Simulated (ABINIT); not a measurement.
# GaP: heat capacity C_V against temperature, fitted and tested on a withheld row

System: GaP, 1 Ga and 1 P in the cell, space group F-43m. Cell as run: a = 3.762, b = 3.762, c = 3.762 Å, angles 60.0, 60.0, 60.0°, 2 atoms. From the study “GaP (F-43m): zero-point renormalisation of the gap”.

Method: DFT LDA, scalar-relativistic, plane waves, HGH norm-conserving pseudopotentials (ABINIT 10.8.3). Settings shared by all rows: cutoff 24 Ha, 8×8×8 k-mesh, nonlocal form spherical harmonics, fixed occupations, 4×4×4 q-mesh, DOS mesh 15×15×15. Electron-phonon coupling alone, on the mass shell and without the expansion of the lattice, changes the 1.43 eV Kohn-Sham gap of GaP (F-43m) by -57 meV at 0 K and by -118 meV at 300 K, in the last sum; the other sums gave -51, -51 and -53 meV at 0 K. These are harmonic frequencies at zero temperature: anharmonic shifts and linewidths and thermal expansion are left out. The HGH files keep few electrons and have no core correction, which is cheap but rough for Ga.

Harmonic thermodynamic functions per atom, summed over the density of states scaled to three modes an atom; melting is ignored.

Computed values, one withheld:

```csv
temperature (K),heat capacity C_V (J/mol-atom/K)
0,0.00
50,4.47
100,10.72
200,18.55
300,21.64
400,22.98
500,?
600,24.03
700,24.27
800,24.42
900,24.53
1000,24.61
```

**Question.** Choose a law, fit it, and give the withheld heat capacity C_V (temperature = 500 K).

**Law.** At high temperature the harmonic heat capacity approaches 3R as C_V = 3R (1 − Θ²/20T² + b/T⁴), a parabola in 1/T², with Θ the second-moment Debye temperature. Only rows above 0.85 × 3R are used. In symbols, C_V = c0 + c1 w + c2 w², w = 10⁴/T², with heat capacity C_V in J/mol-atom/K.

**Fit.** Least squares on 7 rows gives c0 = 24.9387, c1 = -33.5474 and c2 = 34.7716.

```csv
temperature (K),w,computed,fit,computed − fit
300,0.11111,21.64,21.640,0.000
400,0.0625,22.98,22.978,0.002
600,0.027778,24.03,24.034,-0.004
700,0.020408,24.27,24.269,0.001
800,0.015625,24.42,24.423,-0.003
900,0.012346,24.53,24.530,0.000
1000,0.01,24.61,24.607,0.003
```

The intercept, 24.94, stands against 3R = 24.94 J/(mol K). From the linear term, Θ = √(−20 × 10⁴ c1 / c0) = 519 K.

**Prediction.** At temperature = 500 K, w = 0.04, so the law predicts 23.652 J/mol-atom/K. The computed value is 23.65 J/mol-atom/K, within one unit of its last digit of the prediction. The row lies between fitted rows, so this is an interpolation. The miss is of the size of the rounding of the printed values.

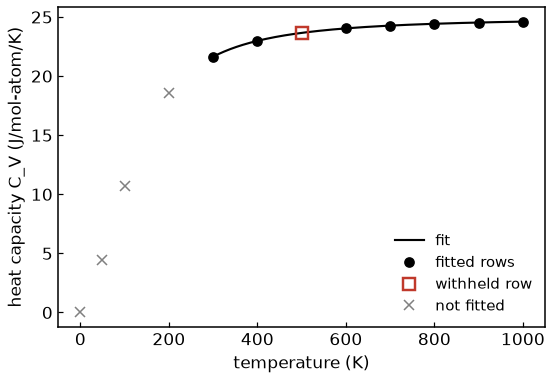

The rows, the fitted law and the withheld row.

Wall times in the study that this comes from, which may hold more runs than are used here (ABINIT, LDA, GaP, 2 atoms, k-mesh 8×8×8, cutoff 24 Ha), on shared hosts:

| run | q-mesh | hardware | wall time |
| --- | --- | --- | --- |
| single point | – | 16 MPI ranks of Arm Neoverse V2 | 0.98 s |
| phonons by linear response | 4×4×4 | 16 MPI ranks of Arm Neoverse V2 | 1.8 min |
| phonon density of states | 4×4×4 | 1 thread of Arm Neoverse V2 | 2.4 s |

Each time is that of one step. Some steps read the files of earlier runs, which need not all be listed here.

[Host names and launcher messages were left out of these logs when they were recorded.]

[Logs are printed without paths, hosts, clocks, repeated set-up lines and the standing remarks that a program may print on its own settings, such as how far it seeks lower states.]

[Hosts, paths, dates, database ids (printed as entryN), source tags and the programs' standing remarks are cut or masked in the printed files.]
